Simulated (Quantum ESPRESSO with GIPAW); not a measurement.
# Chemical-shift anisotropy of ¹³C in MgCO₃

Magnesite (MgCO₃), trigonal, space group R3̄c (No. 167). GIPAW with PBEsol, as programmed for Quantum ESPRESSO, gave the shielding tensors, after the atoms had been relaxed in the given cell. Shifts (zero: tetramethylsilane) follow from the shieldings by a line fitted to 4 measured values of other solids, which scatter about it by 0.4 ppm. The plot shows what the C site would give in a powder that doesn't spin, from the shielding tensor alone; couplings to other nuclei are left out, and 1.0 ppm of broadening is added.

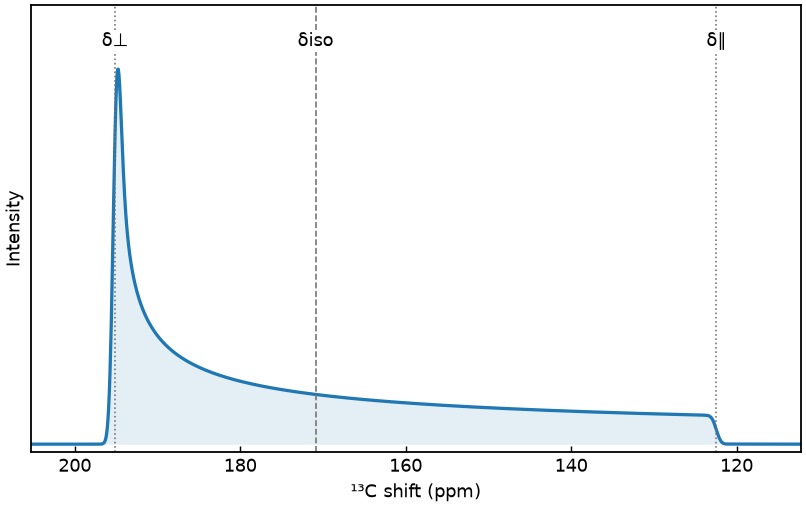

Each C atom has three O at 1.29 Å. Two of the three principal shifts coincide, so the pattern has one high edge at δ⊥ = 195.1 ppm, where the field lies across the unique axis, and runs out at δ∥ = 122.4 ppm, where it lies along it. Far more crystallites have the axis across the field than along it, which is why the edge at δ⊥ is the high one. The span is 72.7 ppm. Fast spinning at the magic angle would gather all this into one line at the mean, 170.9 ppm. The most shielded direction (δ₃₃) stands at right angles to the plane of the three O neighbours.

Values given without a source come from calculations.

Cost of the run (Quantum ESPRESSO's gipaw.x, NMR shieldings, PBEsol, MgCO3, 10 atoms, k-mesh 4×4×4, cutoff 65 Ry): 18 min of wall time on 4 MPI ranks of Intel Xeon Platinum 8259CL at 2.50GHz (Skylake/Cascade Lake), shared host. The earlier runs whose files it reads are not counted.

[This study's Quantum ESPRESSO runs used a patched development version (8.0dev).]
